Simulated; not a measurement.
# C₆H₁₀O: one molecule under many settings

Aim: run C₆H₁₀O under a spread of inputs, and see what each costs and gives.

Program: an electronic-structure code, Gaussian basis. Level of theory: the settings change from run to run. These are calculated values, not measurements.

## 1. The geometry

The structure was relaxed beforehand with PBE0-D4 in a triple-zeta def2 set.

17 atoms, charge 0, spin multiplicity 1.

Atoms are counted from 1 here; the program's logs count them from 0.

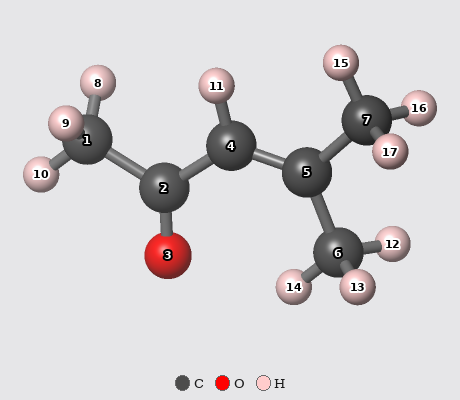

The structure; carbon dark grey, oxygen red, hydrogen pink; atoms are numbered from 1 in the order of the file.

## 2. PBE/def2-TZVPP

This run has atoms shaken by 0.08 Å, D3(BJ) with three-body dispersion, relativity set to none.

Input file in.yaml:

```yaml
crystal:
  periodic: [false, false, false]
  atoms:
    - {symbol: C, position_ang: [1.120916, -2.376944, -1.188260]}
    - {symbol: C, position_ang: [0.795197, -0.912557, -1.043026]}
    - {symbol: O, position_ang: [1.378226, 0.047330, -1.862977]}
    - {symbol: C, position_ang: [0.030062, -0.656921, 0.021457]}
    - {symbol: C, position_ang: [-0.359634, 0.674986, 0.446736]}
    - {symbol: C, position_ang: [-0.184496, 1.893167, -0.187786]}
    - {symbol: C, position_ang: [-1.216090, 0.818553, 1.617882]}
    - {symbol: H, position_ang: [0.135435, -2.958430, -1.272701]}
    - {symbol: H, position_ang: [1.705626, -2.770016, -0.387656]}
    - {symbol: H, position_ang: [1.798517, -2.388010, -1.893733]}
    - {symbol: H, position_ang: [-0.318019, -1.320556, 0.739784]}
    - {symbol: H, position_ang: [-0.965734, 2.505762, -0.476366]}
    - {symbol: H, position_ang: [0.352673, 2.664480, 0.513585]}
    - {symbol: H, position_ang: [0.419548, 1.765717, -1.124987]}
    - {symbol: H, position_ang: [-1.464000, -0.148045, 2.100956]}
    - {symbol: H, position_ang: [-2.209830, 1.249911, 1.463705]}
    - {symbol: H, position_ang: [-0.916121, 1.522437, 2.330582]}
basis:
  gaussian: {orbitals: def2-TZVPP}
hamiltonian: {xc: {name: PBE}, dispersion: d3bjatm, pseudopotentials: {relativity: none}}
```

On the command line:

```console
$ dft run in.yaml --threads 2 --pin off --events-out ev --progress --plain --max-ram 32768MiB --backend cuda --devices 0, --max-vram 18GiB
```

The program printed:

```text
Functional definition: PBE
  name "PBE"
  cite "Perdew, Burke & Ernzerhof, Phys. Rev. Lett. 77, 3865 (1996) doi:10.1103/PhysRevLett.77.3865"
  parent pbe
  parameter kappa = 0.804
  parameter beta = 0.06672455060314922
  exchange = pbe_x(kappa = kappa, mu = beta*pi^2/3)
  correlation = pbe_c(beta = beta)
1821 factors; their error is unknown
mean field evaluation 1: about -8400.2135 eV, gradient 9.8e1 eV
mean field evaluation 2: about -8372.4093 eV, gradient 1.4e2 eV
mean field evaluation 4: about -8419.7802 eV, gradient 3.1e1 eV
mean field evaluation 8: about -8421.8908 eV, gradient 4.1e-1 eV
mean field evaluation 16: about -8421.8364 eV, gradient 1.6e-2 eV
mean field -8421.83643297 eV, -309.4967803858 hartree, gradient 6.8e-5 eV, S^2 0.000000; 0 other end points of the search recorded, 0 dependent functions left out
reference -8421.83648418 eV, -309.4967822677 hartree; 27, 27 occupied and 330, 330 virtual orbitals, 1821 factors
Total energy: -8422.21797736 eV, -309.5108018835 hartree
```

It took 7 s on 1 × H100 (card shared with other runs) with 2 threads of AMD EPYC 7R13, shared host; peak host memory 0.87 GiB.

## 3. revPBE0/def2-SVP

Options: multiplicity 3, finite nuclei, relativity set to none.

Input file in.yaml:

```yaml
crystal:
  periodic: [false, false, false]
  atoms:
    - {symbol: C, position_ang: [1.153643, -2.318514, -1.195405]}
    - {symbol: C, position_ang: [0.868514, -0.845652, -1.034450]}
    - {symbol: O, position_ang: [1.333704, -0.037579, -1.811838]}
    - {symbol: C, position_ang: [0.006470, -0.511747, 0.115624]}
    - {symbol: C, position_ang: [-0.439269, 0.698740, 0.488330]}
    - {symbol: C, position_ang: [-0.132582, 1.978510, -0.211867]}
    - {symbol: C, position_ang: [-1.313548, 0.832393, 1.692469]}
    - {symbol: H, position_ang: [0.218310, -2.874436, -1.309040]}
    - {symbol: H, position_ang: [1.646202, -2.706588, -0.298830]}
    - {symbol: H, position_ang: [1.788203, -2.480930, -2.064244]}
    - {symbol: H, position_ang: [-0.297160, -1.363885, 0.718322]}
    - {symbol: H, position_ang: [-1.066731, 2.489091, -0.469582]}
    - {symbol: H, position_ang: [0.401623, 2.648171, 0.471539]}
    - {symbol: H, position_ang: [0.464839, 1.828473, -1.105397]}
    - {symbol: H, position_ang: [-1.498121, -0.125302, 2.179492]}
    - {symbol: H, position_ang: [-2.275767, 1.275844, 1.415786]}
    - {symbol: H, position_ang: [-0.858320, 1.513421, 2.419092]}
basis:
  gaussian: {orbitals: def2-SVP, nuclear_model: gaussian}
magnetization: {spin_polarized: true, initial_magnetization: 2}
hamiltonian: {xc: {name: revPBE0}, pseudopotentials: {relativity: none}}
output: {forces: true}
```

On the command line:

```console
$ dft run in.yaml --threads 2 --pin off --events-out ev --progress --plain --max-ram 32768MiB --backend cpu
```

The program printed:

```text
Functional definition: revPBE0
  name "revPBE0"
  cite "Zhang & Yang, Phys. Rev. Lett. 80, 890 (1998) doi:10.1103/PhysRevLett.80.890"
  cite "Adamo & Barone, J. Chem. Phys. 110, 6158 (1999) doi:10.1063/1.478522"
  cite "Perdew, Burke & Ernzerhof, Phys. Rev. Lett. 77, 3865 (1996) doi:10.1103/PhysRevLett.77.3865"
  parameter a = 0.25
  parameter kappa = 1.245
  parameter beta = 0.06672455060314922
  exchange = (1 - a)*pbe_x(kappa = kappa, mu = beta*pi^2/3) + a*exact_x
  correlation = pbe_c(beta = beta)
1521 factors; integrals over basis functions are off by at most 1.4e-3 eV
mean field evaluation 1: about -8409.3929 eV, gradient 4.2e1 eV
mean field evaluation 2: about -8401.9063 eV, gradient 5.5e1 eV
mean field evaluation 4: about -8418.5257 eV, gradient 2.1e0 eV
mean field evaluation 8: about -8419.0114 eV, gradient 9.7e-1 eV
mean field evaluation 16: about -8419.0476 eV, gradient 1.0e-1 eV
mean field evaluation 32: about -8419.0487 eV, gradient 6.9e-5 eV
mean field -8419.04871574 eV, -309.3943336674 hartree, gradient 1.4e-5 eV, S^2 2.027739; 2 other end points of the search recorded, 0 dependent functions left out
the calculation of the forces begins
reference -8419.04875248 eV, -309.3943350176 hartree; 28, 26 occupied and 120, 122 virtual orbitals, 1521 factors
Total energy: -8419.04875248 eV, -309.3943350176 hartree
Atom 0 at     1.153643    -2.318514    -1.195405 Å, force     0.224313    -0.206154    -0.237086 eV/Å
Atom 1 at     0.868514    -0.845652    -1.034450 Å, force    -3.444975    -3.098188     5.294184 eV/Å
Atom 2 at     1.333704    -0.037579    -1.811838 Å, force     2.168330     3.436901    -3.587603 eV/Å
Atom 3 at     0.006470    -0.511747     0.115624 Å, force     1.370738    -1.293084    -1.695131 eV/Å
Atom 4 at    -0.439269     0.698740     0.488330 Å, force    -0.471690     1.434852     0.359195 eV/Å
Atom 5 at    -0.132582     1.978510    -0.211867 Å, force    -0.216934    -0.165395     0.447586 eV/Å
Atom 6 at    -1.313548     0.832393     1.692469 Å, force     0.074550     0.036222    -0.117135 eV/Å
Atom 7 at     0.218310    -2.874436    -1.309040 Å, force    -0.220167    -0.106075    -0.198452 eV/Å
Atom 8 at     1.646202    -2.706588    -0.298830 Å, force     0.271897    -0.061299     0.150752 eV/Å
Atom 9 at     1.788203    -2.480930    -2.064244 Å, force     0.204102    -0.214987    -0.252064 eV/Å
Atom 10 at    -0.297160    -1.363885     0.718322 Å, force     0.102965    -0.380824    -0.060872 eV/Å
Atom 11 at    -1.066731     2.489091    -0.469582 Å, force    -0.195636     0.224739    -0.246184 eV/Å
Atom 12 at     0.401623     2.648171     0.471539 Å, force     0.245727     0.295168     0.068926 eV/Å
Atom 13 at     0.464839     1.828473    -1.105397 Å, force     0.252582     0.056519    -0.440060 eV/Å
Atom 14 at    -1.498121    -0.125302     2.179492 Å, force    -0.088579    -0.252259     0.187910 eV/Å
Atom 15 at    -2.275767     1.275844     1.415786 Å, force    -0.369515     0.111262    -0.000148 eV/Å
Atom 16 at    -0.858320     1.513421     2.419092 Å, force     0.092292     0.182602     0.326183 eV/Å
Dipole moment:    -0.025203    -0.287535     0.080895 e Å
```

It took 10 s on 2 threads of AMD EPYC 7R13, shared host.

Largest force 7.035 eV/Å, dipole 1.44 D, ⟨S²⟩ 2.028.

## 4. SVWN5/def2-TZVPP

Set apart from the defaults: unrestricted orbitals, finite nuclei.

Edit in.yaml of step 3 so:

```diff
@@ -21,5 +21,5 @@
 basis:
-  gaussian: {orbitals: def2-SVP, nuclear_model: gaussian}
-magnetization: {spin_polarized: true, initial_magnetization: 2}
-hamiltonian: {xc: {name: revPBE0}, pseudopotentials: {relativity: none}}
+  gaussian: {orbitals: def2-TZVPP, nuclear_model: gaussian}
+magnetization: {spin_polarized: true, initial_magnetization: 0}
+hamiltonian: {xc: {name: SVWN5}}
 output: {forces: true}
```

On the command line:

```console
$ dft run in.yaml --threads 2 --pin off --events-out ev --progress --plain --max-ram 32768MiB --backend cuda --devices 0, --max-vram 18GiB
```

The program printed:

```text
Functional definition: SVWN5
  name "SVWN5"
  cite "Dirac, Proc. Camb. Phil. Soc. 26, 376 (1930) doi:10.1017/S0305004100016108"
  cite "Slater, Phys. Rev. 81, 385 (1951) doi:10.1103/PhysRev.81.385"
  cite "Vosko, Wilk & Nusair, Can. J. Phys. 58, 1200 (1980) doi:10.1139/p80-159"
  exchange = slater_x
  correlation = vwn5_c
1821 factors; their error is unknown
mean field evaluation 1: about -8338.1169 eV, gradient 7.1e1 eV
mean field evaluation 2: about -8308.5303 eV, gradient 1.0e2 eV
mean field evaluation 4: about -8360.0506 eV, gradient 1.6e1 eV
mean field evaluation 8: about -8361.0671 eV, gradient 1.3e-1 eV
mean field evaluation 16: about -8361.0122 eV, gradient 1.3e-3 eV
mean field -8361.01216098 eV, -307.2615296184 hartree, gradient 1.8e-5 eV, S^2 0.000000; 0 other end points of the search recorded, 0 dependent functions left out
the calculation of the forces begins
reference -8361.01220823 eV, -307.2615313548 hartree; 27, 27 occupied and 330, 330 virtual orbitals, 1821 factors
Total energy: -8361.01220823 eV, -307.2615313548 hartree
Atom 0 at     1.153643    -2.318514    -1.195405 Å, force    -0.110514     0.513717     0.072453 eV/Å
Atom 1 at     0.868514    -0.845652    -1.034450 Å, force    -0.266324    -0.404581     0.437746 eV/Å
Atom 2 at     1.333704    -0.037579    -1.811838 Å, force     0.114517     0.367031    -0.231269 eV/Å
Atom 3 at     0.006470    -0.511747     0.115624 Å, force     0.308810     0.073322    -0.451080 eV/Å
Atom 4 at    -0.439269     0.698740     0.488330 Å, force    -0.159449     0.407718     0.146994 eV/Å
Atom 5 at    -0.132582     1.978510    -0.211867 Å, force    -0.155976    -0.572866     0.324456 eV/Å
Atom 6 at    -1.313548     0.832393     1.692469 Å, force     0.376375    -0.076287    -0.514993 eV/Å
Atom 7 at     0.218310    -2.874436    -1.309040 Å, force    -0.241847    -0.144291    -0.006802 eV/Å
Atom 8 at     1.646202    -2.706588    -0.298830 Å, force     0.105574    -0.102967     0.238846 eV/Å
Atom 9 at     1.788203    -2.480930    -2.064244 Å, force     0.174330    -0.015581    -0.243205 eV/Å
Atom 10 at    -0.297160    -1.363885     0.718322 Å, force    -0.104473    -0.274906     0.200991 eV/Å
Atom 11 at    -1.066731     2.489091    -0.469582 Å, force    -0.240087     0.139729    -0.038763 eV/Å
Atom 12 at     0.401623     2.648171     0.471539 Å, force     0.114963     0.176777     0.180046 eV/Å
Atom 13 at     0.464839     1.828473    -1.105397 Å, force     0.250648    -0.145974    -0.335694 eV/Å
Atom 14 at    -1.498121    -0.125302     2.179492 Å, force    -0.038464    -0.277216     0.118437 eV/Å
Atom 15 at    -2.275767     1.275844     1.415786 Å, force    -0.239441     0.138980    -0.072977 eV/Å
Atom 16 at    -0.858320     1.513421     2.419092 Å, force     0.111357     0.197396     0.174811 eV/Å
Dipole moment:    -0.348103    -0.122171     0.498158 e Å
```

Run time: 8 s. Hardware: 1 × H100 (card shared with other runs) with 2 threads of AMD EPYC 7R13, shared host; peak host memory 0.9 GiB.

Largest force 0.677 eV/Å, dipole 2.98 D, ⟨S²⟩ 0.000.

## 5. CAM-B3LYP/aug-cc-pVDZ

This run has charge -1, multiplicity 2, D3(BJ) with three-body dispersion, high accuracy.

Edit in.yaml of step 4 so:

```diff
@@ -21,5 +21,7 @@
 basis:
-  gaussian: {orbitals: def2-TZVPP, nuclear_model: gaussian}
-magnetization: {spin_polarized: true, initial_magnetization: 0}
-hamiltonian: {xc: {name: SVWN5}}
+  gaussian: {orbitals: aug-cc-pVDZ}
+total_charge: -1
+magnetization: {spin_polarized: true, initial_magnetization: 1}
+hamiltonian: {xc: {name: CAM-B3LYP}, dispersion: d3bjatm}
+accuracy: high
 output: {forces: true}
```

On the command line:

```console
$ dft run in.yaml --threads 2 --pin off --events-out ev --progress --plain --max-ram 32768MiB --backend cpu
```

The program printed:

```text
Functional definition: CAM-B3LYP
  name "CAM-B3LYP"
  cite "Yanai, Tew & Handy, Chem. Phys. Lett. 393, 51 (2004) doi:10.1016/j.cplett.2004.06.011"
  cite "Iikura, Tsuneda, Yanai & Hirao, J. Chem. Phys. 115, 3540 (2001) doi:10.1063/1.1383587"
  cite "Becke, Phys. Rev. A 38, 3098 (1988) doi:10.1103/PhysRevA.38.3098"
  cite "Lee, Yang & Parr, Phys. Rev. B 37, 785 (1988) doi:10.1103/PhysRevB.37.785"
  cite "Vosko, Wilk & Nusair, Can. J. Phys. 58, 1200 (1980) doi:10.1139/p80-159"
  parameter alpha = 0.19
  parameter beta = 0.46
  parameter omega = 0.33/bohr
  parameter ac = 0.81
  # Exact exchange under (alpha + beta erf(omega r))/r, Becke's under what is left of 1/r.
  exchange = (1 - alpha - beta)*b88_x + beta*b88_x_sr(omega) + alpha*exact_x + beta*exact_x_lr(omega)
  correlation = (1 - ac)*vwn5_c + ac*lyp_c
4889 factors; integrals over basis functions are off by at most 3.5e-9 eV
964 factors; integrals over basis functions are off by at most 2.4e-9 eV
mean field evaluation 1: about -8418.7309 eV, gradient 4.3e1 eV
mean field evaluation 2: about -8412.5296 eV, gradient 5.4e1 eV
mean field evaluation 4: about -8427.7199 eV, gradient 3.3e0 eV
mean field evaluation 8: about -8427.9642 eV, gradient 5.9e-1 eV
mean field evaluation 16: about -8427.9704 eV, gradient 1.8e-2 eV
mean field evaluation 32: about -8427.9705 eV, gradient 1.4e-4 eV
mean field evaluation 64: about -8427.6590 eV, gradient 5.9e0 eV
mean field -8427.97047668 eV, -309.7222023343 hartree, gradient 8.6e-8 eV, S^2 0.765162; 6 other end points of the search recorded, 0 dependent functions left out
the calculation of the forces begins
reference -8427.97049888 eV, -309.7222031501 hartree; 28, 27 occupied and 223, 224 virtual orbitals, 4889 factors
Total energy: -8428.25395538 eV, -309.7326199845 hartree
Atom 0 at     1.153643    -2.318514    -1.195405 Å, force    -0.048726    -0.294173     0.127808 eV/Å
Atom 1 at     0.868514    -0.845652    -1.034450 Å, force    -2.529969    -1.451269     3.826618 eV/Å
Atom 2 at     1.333704    -0.037579    -1.811838 Å, force     1.663569     2.407416    -2.752837 eV/Å
Atom 3 at     0.006470    -0.511747     0.115624 Å, force     1.813857    -2.271877    -2.113118 eV/Å
Atom 4 at    -0.439269     0.698740     0.488330 Å, force    -0.814646     1.683143     0.737038 eV/Å
Atom 5 at    -0.132582     1.978510    -0.211867 Å, force    -0.131474    -0.263499     0.262903 eV/Å
Atom 6 at    -1.313548     0.832393     1.692469 Å, force     0.326265     0.091279    -0.463174 eV/Å
Atom 7 at     0.218310    -2.874436    -1.309040 Å, force    -0.146915    -0.265313    -0.136468 eV/Å
Atom 8 at     1.646202    -2.706588    -0.298830 Å, force     0.216005    -0.228179     0.127449 eV/Å
Atom 9 at     1.788203    -2.480930    -2.064244 Å, force     0.175426    -0.061512    -0.235389 eV/Å
Atom 10 at    -0.297160    -1.363885     0.718322 Å, force    -0.081597    -0.270853     0.144440 eV/Å
Atom 11 at    -1.066731     2.489091    -0.469582 Å, force    -0.350217     0.342922    -0.182403 eV/Å
Atom 12 at     0.401623     2.648171     0.471539 Å, force     0.247564     0.443351     0.210452 eV/Å
Atom 13 at     0.464839     1.828473    -1.105397 Å, force     0.134307    -0.114061    -0.181080 eV/Å
Atom 14 at    -1.498121    -0.125302     2.179492 Å, force    -0.043592    -0.241279     0.120093 eV/Å
Atom 15 at    -2.275767     1.275844     1.415786 Å, force    -0.518559     0.197856     0.037124 eV/Å
Atom 16 at    -0.858320     1.513421     2.419092 Å, force     0.088702     0.296048     0.470545 eV/Å
Dipole moment:    -0.252282    -0.276611     0.361054 e Å
```

Run time: 2.2 min. Hardware: 2 threads of AMD EPYC 7R13, shared host; peak memory 3.2 GiB.

Largest force 4.811 eV/Å, ⟨S²⟩ 0.765.

## 6. revPBE0/6-31++G**

Set apart from the defaults: charge -1, multiplicity 2, atoms shaken by 0.08 Å, D3(BJ) dispersion.

Input file in.yaml:

```yaml
crystal:
  periodic: [false, false, false]
  atoms:
    - {symbol: C, position_ang: [1.034661, -2.323922, -1.193625]}
    - {symbol: C, position_ang: [0.893722, -0.772573, -1.035378]}
    - {symbol: O, position_ang: [1.357535, -0.067720, -1.758873]}
    - {symbol: C, position_ang: [0.026050, -0.465793, 0.063047]}
    - {symbol: C, position_ang: [-0.314376, 0.753237, 0.614573]}
    - {symbol: C, position_ang: [-0.196214, 1.939978, -0.225872]}
    - {symbol: C, position_ang: [-1.301098, 0.644072, 1.792483]}
    - {symbol: H, position_ang: [0.327928, -2.758258, -1.293223]}
    - {symbol: H, position_ang: [1.699631, -2.687479, -0.369537]}
    - {symbol: H, position_ang: [1.705757, -2.539975, -1.892907]}
    - {symbol: H, position_ang: [-0.304698, -1.304144, 0.710754]}
    - {symbol: H, position_ang: [-1.140046, 2.481828, -0.478759]}
    - {symbol: H, position_ang: [0.393682, 2.500365, 0.431590]}
    - {symbol: H, position_ang: [0.538922, 2.016080, -1.054202]}
    - {symbol: H, position_ang: [-1.352273, -0.193310, 2.084149]}
    - {symbol: H, position_ang: [-2.185091, 1.204586, 1.264383]}
    - {symbol: H, position_ang: [-0.968958, 1.388692, 2.428410]}
basis:
  gaussian: {orbitals: "6-31++G**"}
total_charge: -1
magnetization: {spin_polarized: true, initial_magnetization: 1}
hamiltonian: {xc: {name: revPBE0}, dispersion: d3bj}
output: {forces: true}
```

The command is unchanged.

The program printed:

```text
Functional definition: revPBE0
  name "revPBE0"
  cite "Zhang & Yang, Phys. Rev. Lett. 80, 890 (1998) doi:10.1103/PhysRevLett.80.890"
  cite "Adamo & Barone, J. Chem. Phys. 110, 6158 (1999) doi:10.1063/1.478522"
  cite "Perdew, Burke & Ernzerhof, Phys. Rev. Lett. 77, 3865 (1996) doi:10.1103/PhysRevLett.77.3865"
  parameter a = 0.25
  parameter kappa = 1.245
  parameter beta = 0.06672455060314922
  exchange = (1 - a)*pbe_x(kappa = kappa, mu = beta*pi^2/3) + a*exact_x
  correlation = pbe_c(beta = beta)
1741 factors; integrals over basis functions are off by at most 1.0e-3 eV
mean field evaluation 1: about -8408.6859 eV, gradient 5.3e1 eV
mean field evaluation 2: about -8357.3615 eV, gradient 9.7e1 eV
mean field evaluation 4: about -8422.2978 eV, gradient 5.2e0 eV
mean field evaluation 8: about -8422.6176 eV, gradient 8.2e-1 eV
mean field evaluation 16: about -8423.0375 eV, gradient 3.4e-2 eV
mean field evaluation 32: about -8423.0375 eV, gradient 1.2e-4 eV
mean field evaluation 64: about -8422.5290 eV, gradient 2.8e0 eV
mean field -8423.03751601 eV, -309.5409193736 hartree, gradient 1.7e-5 eV, S^2 0.755133; 10 other end points of the search recorded, 0 dependent functions left out
the calculation of the forces begins
reference -8423.03757377 eV, -309.5409214962 hartree; 28, 27 occupied and 165, 166 virtual orbitals, 1741 factors
Total energy: -8423.87091555 eV, -309.5715462415 hartree
Atom 0 at     1.034661    -2.323922    -1.193625 Å, force    15.628576    10.497918     5.573656 eV/Å
Atom 1 at     0.893722    -0.772573    -1.035378 Å, force    -6.790717    -9.650329     8.234553 eV/Å
Atom 2 at     1.357535    -0.067720    -1.758873 Å, force     6.691235     9.155411    -9.379488 eV/Å
Atom 3 at     0.026050    -0.465793     0.063047 Å, force    -0.376423    -0.806030     1.878546 eV/Å
Atom 4 at    -0.314376     0.753237     0.614573 Å, force    -0.770126    -3.028969    -0.941185 eV/Å
Atom 5 at    -0.196214     1.939978    -0.225872 Å, force     0.566170     1.644117    -0.309352 eV/Å
Atom 6 at    -1.301098     0.644072     1.792483 Å, force     0.743228    14.039100    -8.423833 eV/Å
Atom 7 at     0.327928    -2.758258    -1.293223 Å, force   -16.554488   -10.011161    -1.819842 eV/Å
Atom 8 at     1.699631    -2.687479    -0.369537 Å, force    -1.112381     0.012400     0.430122 eV/Å
Atom 9 at     1.705757    -2.539975    -1.892907 Å, force     2.570938    -0.530430    -4.171468 eV/Å
Atom 10 at    -0.304698    -1.304144     0.710754 Å, force     0.513075    -0.020667    -0.637312 eV/Å
Atom 11 at    -1.140046     2.481828    -0.478759 Å, force     0.185849    -0.210250     0.205332 eV/Å
Atom 12 at     0.393682     2.500365     0.431590 Å, force     0.418837     2.540869     1.453813 eV/Å
Atom 13 at     0.538922     2.016080    -1.054202 Å, force    -0.962378    -1.336467    -0.128029 eV/Å
Atom 14 at    -1.352273    -0.193310     2.084149 Å, force    -1.372071   -11.929118     4.396139 eV/Å
Atom 15 at    -2.185091     1.204586     1.264383 Å, force     0.166610    -1.569209     1.298029 eV/Å
Atom 16 at    -0.968958     1.388692     2.428410 Å, force     0.454064     1.202816     2.340319 eV/Å
Dipole moment:     0.797459    -0.477136     0.135622 e Å
```

Run time: 33 s. Hardware: 2 threads of AMD EPYC 7R13, shared host; peak memory 0.86 GiB.

Largest force 19.635 eV/Å, ⟨S²⟩ 0.755.

(Part 1 of 2 ends here.)
